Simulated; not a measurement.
**Vibrations at H_i in LaVO4 (I4_1/amd)**

Aim: the vibrational modes that H_i brings to LaVO4 (I4_1/amd) at charge +1. Model: a cell of 48 host atoms with 1 H put in, relaxed beforehand.

Method: plane-wave PAW DFT, r2SCAN; finite-displacement force constants among the atoms nearest to a defect, the others at rest.

## 1. Starting point

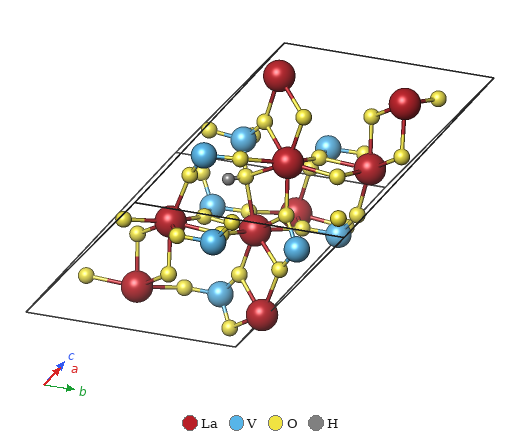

The starting structure, seen from a free direction (lanthanum red, vanadium blue, oxygen yellow, hydrogen grey). Bonds to atoms that aren't drawn are left out. Some periodic images of atoms are drawn too.

The cell holds 49 atoms: 8 La, 8 V, 32 O and 1 H. Its edges and angles: a = 9.928 Å, b = 9.928 Å, c = 10.561 Å, α = 57.9°, β = 57.9°, γ = 64.3°. It derives from LaVO4 (space group I4_1/amd). Nearest the centre at fractional (0.617, 0.398, 0.602): O39 at 1.09 Å, H49 at 1.73 Å, La3 at 1.76 Å, O20 at 2.11 Å, La8 at 2.65 Å, V11 at 2.79 Å, O27 at 2.90 Å, O22 at 2.99 Å. The cell carries charge +1.

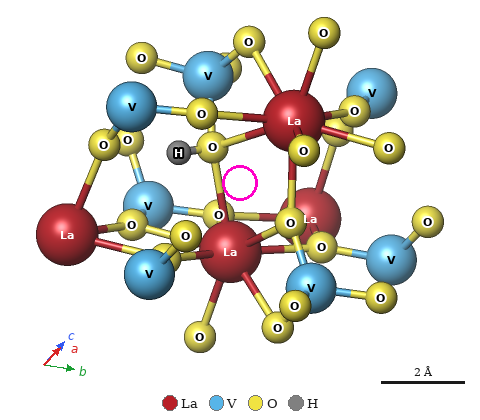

The atoms within 5 Å of the centre. A ring marks the centre wherever it is empty.

The cell's shortest repeat is 9.9 Å.

## 2. Vibrational modes, charge +1

Displacing only the atoms next to the defect is far cheaper than the whole cell and serves for modes that stay there; each atom costs up to six self-consistent solves.

The 5 atoms nearest to the defect's light atom are displaced in turn, the others stay at rest.

Contents of phon.qp1/input.yaml:

```yaml
crystal:
  lattice:
    - [0.0, 7.46780371, 6.5426043]
    - [7.46780371, 0.0, 6.5426043]
    - [7.46780371, 7.46780371, 0.0]
  atoms:
    - { symbol: La, position: [-0.00255774883, 0.00702488507, 0.00129336527] }
    - { symbol: La, position: [0.24805442327, 0.25365208498, 0.25011064179] }
    - { symbol: La, position: [0.48847168961, 0.51758089411, 0.49470620079] }
    - { symbol: La, position: [0.75000275824, 0.7481024797, 0.74926826727] }
    - { symbol: La, position: [0.11983182303, 0.63116690751, 0.87838144388] }
    - { symbol: La, position: [0.36946245703, 0.87659701806, 0.12532247241] }
    - { symbol: La, position: [0.62009185525, 0.13151724738, 0.37530438918] }
    - { symbol: La, position: [0.88007105448, 0.38185895165, 0.6198706364] }
    - { symbol: V, position: [0.12225178647, 0.63064894377, 0.37103869874] }
    - { symbol: V, position: [0.3714989548, 0.88091822247, 0.62740759025] }
    - { symbol: V, position: [0.62857238002, 0.11527799797, 0.8790153436] }
    - { symbol: V, position: [0.87056114118, 0.38048287871, 0.12899918137] }
    - { symbol: V, position: [-0.00113041367, 0.00364965797, 0.50187083992] }
    - { symbol: V, position: [0.24771388854, 0.25741436721, 0.74987327771] }
    - { symbol: V, position: [0.49829994427, 0.50222874281, -0.00214795074] }
    - { symbol: V, position: [0.74521566007, 0.7570108257, 0.25256654826] }
    - { symbol: O, position: [0.00892128184, 0.82534310268, 0.66547915079] }
    - { symbol: O, position: [0.25819089775, 0.08198204493, 0.91754756124] }
    - { symbol: O, position: [0.50474839024, 0.32961581774, 0.16820802711] }
    - { symbol: O, position: [0.7496518664, 0.58241145064, 0.42316477248] }
    - { symbol: O, position: [0.12880815501, 0.456748471, 0.36932586645] }
    - { symbol: O, position: [0.37866151494, 0.70657670279, 0.62534367242] }
    - { symbol: O, position: [0.64404568677, 0.93625023182, 0.88879949975] }
    - { symbol: O, position: [0.87847554593, 0.20624329146, 0.12626122741] }
    - { symbol: O, position: [0.19714706968, 0.88868667914, 0.79643828301] }
    - { symbol: O, position: [0.45107152051, 0.14183481649, 0.03178362332] }
    - { symbol: O, position: [0.69722085319, 0.38756062575, 0.29954658646] }
    - { symbol: O, position: [0.94919055974, 0.63832415604, 0.54050132412] }
    - { symbol: O, position: [0.07228870079, 0.26556257442, 0.74820691941] }
    - { symbol: O, position: [0.32444484551, 0.50850618077, 0.99664834632] }
    - { symbol: O, position: [0.56968399078, 0.76872861405, 0.2481421891] }
    - { symbol: O, position: [0.81130389635, 0.02639031536, 0.51208332702] }
    - { symbol: O, position: [0.24709137027, 0.42570466342, 0.75757104358] }
    - { symbol: O, position: [0.49570299772, 0.6726687696, 0.00344706961] }
    - { symbol: O, position: [0.74474466053, 0.92561525409, 0.25907187771] }
    - { symbol: O, position: [1.00184674496, 0.16747986473, 0.51364127482] }
    - { symbol: O, position: [0.11971320865, 0.79972936045, 0.19820255002] }
    - { symbol: O, position: [0.36885170226, 0.04924559299, 0.45248116163] }
    - { symbol: O, position: [0.64461873112, 0.26655570722, 0.67066115748] }
    - { symbol: O, position: [0.86723885316, 0.54908588352, 0.95446395748] }
    - { symbol: O, position: [0.04021433839, 0.37769966178, 0.13583229897] }
    - { symbol: O, position: [0.29198285124, 0.62856166325, 0.37703987161] }
    - { symbol: O, position: [0.54157382564, 0.87842979995, 0.6338126879] }
    - { symbol: O, position: [0.78756415803, 0.12996320109, 0.88482164296] }
    - { symbol: O, position: [0.16229253716, 1.00397422885, 0.32331259849] }
    - { symbol: O, position: [0.41500487862, 0.25625559408, 0.57500877967] }
    - { symbol: O, position: [0.66690385028, 0.49731006131, 0.82275145778] }
    - { symbol: O, position: [0.91403283641, 0.75415858512, 0.07885963322] }
    - { symbol: H, position: [0.69945940721, 0.20408552725, 0.60210355692] }
  host:
    repeats: [1, 1, 1]
    atoms:
      - { symbol: La, position: [0.0, 0.0, 0.0] }
      - { symbol: La, position: [0.25, 0.25, 0.25] }
      # ... 46 more atoms of the perfect host
total_charge: 1
basis:
  ecutwfc: 500
  xc_grid: 2
hamiltonian:
  xc: r2scan
kpoints:
  mp_grid: { grid: [1, 1, 1] }
scf:
  occupations: { method: fermi_dirac, width: 0.01 }
  max_iter: 80
output: {}
checkpoint:
  read: "../qp1.relax_smeared.run"
  write: "../phon.qp1.run"
  compress: false
  write_wavefunctions: false
  write_every: 100000
phonons:
  supercell: [1, 1, 1]
  displaced_sites: [10, 31, 35, 38, 48]
```

Run with:

```sh
dft run input.yaml --threads 4 --pin off --max-ram 7536MiB --backend cpu --events-out ev --progress --plain --runs-dir out
```

Numbers of over 12 decimals in the logs are rounded to 6 here.

Log:

```text
[... repeated set-up lines and file paths are left out, and long positions are rounded to six places ...]
Warning: basis.xc_grid 2: finite-displacement phonons take 5 at the least, and a number is run as typed, so the frequencies can be off [figures from the program's tests cut]
Engine: dft, x86_64-unknown-linux-gnu
Pseudopotentials: kind: paw
Pseudopotential: La, paw, valence charge 11, recommended cutoff 500 eV (meta_gga), La.paw
Pseudopotential: V, paw, valence charge 13, recommended cutoff 500 eV (meta_gga), V.paw
Pseudopotential: O, paw, valence charge 6, recommended cutoff 500 eV (meta_gga), O.paw
Pseudopotential: H, paw, valence charge 1, recommended cutoff 500 eV (meta_gga), H.paw
Functional definition: r2SCAN
  parameter k0 = 0.174
  parameter k1 = 0.065
  parameter a1 = 4.9479
  exchange = r2scan_x(k0 = k0, k1 = k1, a1 = a1)
  correlation = r2scan_c
Crystal: 49 atoms, lattice volume = 729.737 Å³
Basis set: ecut = 500 eV, 18495 PW (Γ), exchange–correlation on 150×150×160 points (8 copies of the dense FFT grid, shifted against one another)
Bands: 241, of which v1, the nominal top of the filled ones, is band 192 counted from 1 (191 counted from 0)
Symmetry: 1 space group operations
k-points: 1
Non-local potential: La, projectors of the file, l = 0: 3, l = 1: 2, l = 2: 2, l = 3: 3
Non-local potential: V, projectors of the file, l = 0: 3, l = 1: 2, l = 2: 3, l = 3: 1
Non-local potential: O, projectors of the file, l = 0: 2, l = 1: 2, l = 2: 1
Non-local potential: H, projectors of the file, l = 0: 2, l = 1: 1
PAW form: soft (Blöchl's): semilocal exchange-correlation on the pseudo side does not see the compensation charge
PAW frozen core: La, regenerated for the run's functional (the file was generated under x = pbe(κ = 0.804, μ = 0.219515), c = pbe(β = 0.066725))
PAW frozen core: V, regenerated for the run's functional (the file was generated under x = pbe(κ = 0.804, μ = 0.219515), c = pbe(β = 0.066725))
PAW frozen core: O, regenerated for the run's functional (the file was generated under x = pbe(κ = 0.804, μ = 0.219515), c = pbe(β = 0.066725))
PAW one-centre angular grid: La, 974 points (default); XC on 160 Gauss nodes
PAW one-centre angular grid: V, 590 points (default); XC on 160 Gauss nodes
PAW one-centre angular grid: O, 302 points (default); XC on 160 Gauss nodes
PAW one-centre angular grid: H, 302 points (default); XC on 160 Gauss nodes
Initial density: read from a saved state, or passed on in memory by an earlier SCF of this step, an earlier step, the calling program or the single point that the run made first
Initial wavefunctions: those read from a saved state, or passed on in memory by an earlier step or the calling program
Functional: x = r2scan, c = r2scan; τ floored in thin density (d = 2e-4 eV/Å³)
iter 1 solved again at ethr=7.65e-12 eV; its pass at ethr=3.10e-3 eV (dr2=2.94e-8 eV) is discarded
SCF iter   1: F=—  HF=-91747.110700 eV  |F-HF|=—  |Δ(HF+E_count)|=         —  Δρ=2.26e-6  dr2=2.94e-8  dr2_τ=3.16e-9  ethr=7.65e-12  ⟨swp⟩=1.0  Hψ=672  notcnv=0
preconditioner: auto → Resta (q_TF=auto, 2.451 Å⁻¹)  ε∞=4.9  [insulator: Δε(μ)=3.332 eV  Ē_g=12.095 eV  σ=0.010 eV  W_gap=1.00  n_scr=164 (ndim 8)  ℏωp=24.0 eV  f_vac=0.104  D(μ)=0.00/eV (n_scr^D=0)  ε∞_Penn≈4.9]
SCF iter   2: F=—  HF=-91747.110700 eV  |F-HF|=—  |Δ(HF+E_count)|=   1.15e-8  Δρ=1.50e-6  dr2=1.52e-8  dr2_τ=1.37e-9  ethr=7.65e-12  ⟨swp⟩=2.0  Hψ=325  notcnv=0
SCF iter   3: F=—  HF=-91747.110700 eV  |F-HF|=—  |Δ(HF+E_count)|=   6.98e-9  Δρ=1.22e-6  dr2=1.22e-8  dr2_τ=7.49e-10  ethr=3.97e-12  ⟨swp⟩=2.0  Hψ=414  notcnv=0
SCF iter   4: F=—  HF=-91747.110700 eV  |F-HF|=—  |Δ(HF+E_count)|=   2.58e-9  Δρ=4.64e-7  dr2=1.77e-9  dr2_τ=3.39e-10  ethr=3.17e-12  ⟨swp⟩=2.0  Hψ=425  notcnv=0
SCF iter   5: F=—  HF=-91747.110700 eV  |F-HF|=—  |Δ(HF+E_count)|=  2.91e-11  Δρ=1.44e-7  dr2=1.30e-10  dr2_τ=3.58e-11  ethr=1.00e-12  ⟨swp⟩=3.0  Hψ=428  notcnv=0
[...]
SCF 8 converged in 6 iterations: F = -91747.110654 eV  dr2 = 1.44e-12
[...]
SCF 9 converged in 12 iterations: F = -91747.110532 eV  dr2 = 3.59e-12
[...]
SCF 10 converged in 6 iterations: F = -91747.110533 eV  dr2 = 1.93e-12
[...]
SCF 11 converged in 12 iterations: F = -91747.110568 eV  dr2 = 4.35e-12
[...]
SCF 12 converged in 6 iterations: F = -91747.110585 eV  dr2 = 1.72e-12
[...]
SCF 13 converged in 12 iterations: F = -91747.110517 eV  dr2 = 5.00e-12
[...]
SCF 14 converged in 6 iterations: F = -91747.110511 eV  dr2 = 1.07e-12
[...]
SCF 28 converged in 5 iterations: F = -91747.110682 eV  dr2 = 2.77e-12
[...]
SCF 29 converged in 11 iterations: F = -91747.110628 eV  dr2 = 6.23e-12
[...]
SCF 30 converged in 6 iterations: F = -91747.110632 eV  dr2 = 1.56e-12
[...]
SCF 31 converged in 11 iterations: F = -91747.110660 eV  dr2 = 4.72e-12
[...]
SCF 32 converged in 5 iterations: F = -91747.110657 eV  dr2 = 6.25e-12
SCF converged after 2 iterations
Free energy (F): -91747.110700 eV
Harris-Foulkes:  -91747.110700 eV  (|F-HF|=1.46e-11)
Internal energy: -91747.110700 eV  (E = F + TS)
E sigma→0 (E₀):  -91747.110700 eV
Fermi energy:    7.171335 eV
--- Per-component energies (eV) ---
  E_band       = -3383.987912
  E_kinetic    = 9855.905068
  E_local      = -29567.559660  (includes V_loc(G=0)·N_el)
  E_nonlocal   = 1856.928773
  E_hartree    = 11757.635430
  E_xc         = -4424.660365
  E_vxc        = -6157.388064  (∫ρ·V_xc dr)
  E_paw        = -57562.467731  (= ΣΔE_a)
  E_vpaw       = -3277.501444  (= ΣTr[D̂ρ^β])
  E_aug_tail   = 0.033007  (compensation charges beyond the density's cutoff)
  E_vtau       = 390.323565  (kinetic-family band-sum trace: ∫τ·v_τ [+ j·A + Jᵃ·Aᵃ] dr)
  E_ewald      = -23660.324964
  E_core_change = -2.600257  (= ΣΔE_core)
  E_smearing   = -0.000000  (= −TS)
  E_closure    = -0.000000  (closes the sum)
  E_deformation_potential = 16.057735  (in the stress; not in F)
  Σ components = -91747.110700   (vs F -91747.110700, Δ=0.00e0)
--- Forces (eV/Å), atoms counted from 1 ---
  atom   1  La    -0.00005121     0.00001168     0.00058569
  atom   2  La     0.00191551     0.00084316    -0.00019045
  atom   3  La    -0.00191089    -0.00008641    -0.00000459
  [... 4 atoms left out ...]
  atom   8  La     0.00194387     0.00005550     0.00028586
  [... 2 atoms left out ...]
  atom  11  V     -0.00013649    -0.00338484     0.00119887
  [... 8 atoms left out ...]
  atom  20  O     -0.00062071     0.00031994    -0.00187035
  [... 1 atom left out ...]
  atom  22  O      0.00039398     0.00015552     0.00034022
  [... 4 atoms left out ...]
  atom  27  O     -0.00066919    -0.00014237     0.00015255
  [... 5 atoms left out ...]
  atom  33  O      0.00130469     0.00013040     0.00075036
  [... 5 atoms left out ...]
  atom  39  O      0.00255803     0.00221403    -0.00050162
  [... 6 atoms left out ...]
  atom  46  O     -0.00026433    -0.00074453     0.00118459
  [... 2 atoms left out ...]
  atom  49  H     -0.00131542     0.00009142    -0.00153772
  max |Σ_I F_I| component: 2.21e-4 eV/Å
--- Band table (eV) ---
  k-point 0: bands = ["-60.9820", "-60.4855", "-60.3901", "-60.3111", [... 233 left out ...] "11.6603", "11.6749", "11.6809", "11.6856"]
--- Phonons: 30 displaced members + reference (amplitude 0.0025 Å, Σ member SCF iterations 246) ---
  symmetry images taken by strict's conditions (phonons.symmetry_images: auto; settled by no image being taken that strict refuses)
  force constants formed among 5 of 49 sites (V 10, O 31, O 35, O 38, H 48); the other 44 at rest. The modes move the named sites alone.
  the frequencies, the zero-point energy and the sums are of the block with the acoustic sum rule laid on its rows. Row sums over every site: 1.8e-2 eV/Å² at the most
  transpose residual: 1.9e-4 eV/Å²
  largest component of a force at the reference: 3.4e-3 eV/Å on a named site, 3.6e-3 eV/Å on a site at rest
  frequencies among the named sites at Γ of the cell (cm⁻¹): 193.56 253.02 263.86 276.04 325.10 327.41 353.13 529.99 570.49 635.67 660.21 712.71 771.99 991.95 3408.94
  unstable modes among the named sites: 0
  frequencies as built, with no sum rule (cm⁻¹): 193.31 253.23 263.12 275.94 324.98 327.28 352.63 529.98 570.46 635.24 660.24 712.23 772.02 991.97 3408.79
  zero-point energy: 0.636912 eV/cell   skipped modes (ω ≤ 0): 0
  not written: the harmonic force-constant file, the file of eigenvectors (these modes' are written with the force constants), the density of states and the dispersion, which are of every site
```

It took 5.4 min on 4 threads of Intel Xeon Platinum 8259CL at 2.50GHz (Skylake/Cascade Lake), shared host; peak memory 1.5 GiB; 20 min of CPU time.

Frequencies (cm⁻¹): 194, 253, 264, 276, 325, 327, 353, 530, 570, 636, 660, 713, 772, 992, 3409.

The highest modes, neighbours within 0.3 cm⁻¹ together, with the atoms that hold the largest share of the mass-weighted motion:

```csv
mode (cm⁻¹),modes,mostly on,share
3409,1,H49,0.94
992,1,H49,0.93
772,1,2 O atoms,0.99
713,1,H49,0.50
660,1,O39,0.61
636,1,H49 and 3 O,0.98
570,1,V11,0.94
530,1,V11,0.96
353,1,3 O atoms,0.93
327,1,V11 and 3 O,0.99
325,1,O32,0.73
276,1,2 O atoms,0.98
```

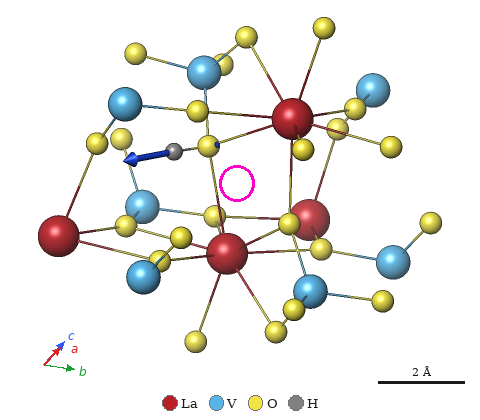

Displacements in the mode at 3409 cm⁻¹; arrows are exaggerated. A ring marks the centre wherever it is empty.

The same force constants with one atom's mass changed (harmonic; one of equivalent atoms and modes; a selection: the three modes with most weight on each atom were tried, and rows pass where the shift fits the atom's share). 0.113 u is the muon, whose zero-point motion makes the harmonic value poor.

```csv
atom,mass (u),new mass (u),mode (cm⁻¹),with the new mass (cm⁻¹),old over new
H49,1.008,0.113,3409,9896,0.344
H49,1.008,2.014,3409,2482,1.373
H49,1.008,2.014,992,741,1.339
H49,1.008,3.016,3409,2085,1.635
O39,15.999,17.999,660,640,1.032
O32,15.999,17.999,325,310,1.050
O32,15.999,17.999,276,270,1.022
O39,15.999,17.999,264,251,1.050
O39,15.999,17.999,253,241,1.050
O32,15.999,17.999,194,187,1.033
```

## 3. What came out

- atoms displaced: 5
- highest modes: 3409, 992, 772, 713 cm⁻¹
- highest mode lies on: H49, share 0.94

**Reading.** The highest mode among the displaced atoms lies at 3409 cm⁻¹, with a share of 0.94 on H49. In the relaxed cell the nearest neighbours of H49 are O39 at 0.99 Å, O32 at 2.05 Å and V11 at 2.33 Å. The host's own highest mode isn't part of this session. A mode that lies inside the host's spectrum is discrete here only because the far atoms are held, so locality is settled only for modes far above it, such as stretches of hydrogen. Deuterium moves the 3409 cm⁻¹ mode to 2482 cm⁻¹, a ratio of 1.373 against √2 = 1.414 for a hydrogen on a fixed wall. These values are harmonic: anharmonicity lowers a free stretch of hydrogen by some per cent, and for hydrogen in a short hydrogen bond or a bridge it is much larger. Limits: harmonic modes at zero temperature, the far atoms held, one cell of 49 atoms sampled at the zone centre, and r2SCAN's own bond lengths, which move frequencies by a few per cent. The run warns that the grid of the exchange–correlation energy is coarse for finite displacements.

[Logs are printed without paths, hosts, clocks, repeated set-up lines and the standing remarks that a program may print on its own settings, such as how far it seeks lower states.]

[Hosts, paths, dates, database ids (printed as entryN), source tags and the programs' standing remarks are cut or masked in the printed files.]

[For some hosts the program warned that the k-mesh of the response run may be too coarse for force constants and the static dielectric constant; such warnings are not shown here.]
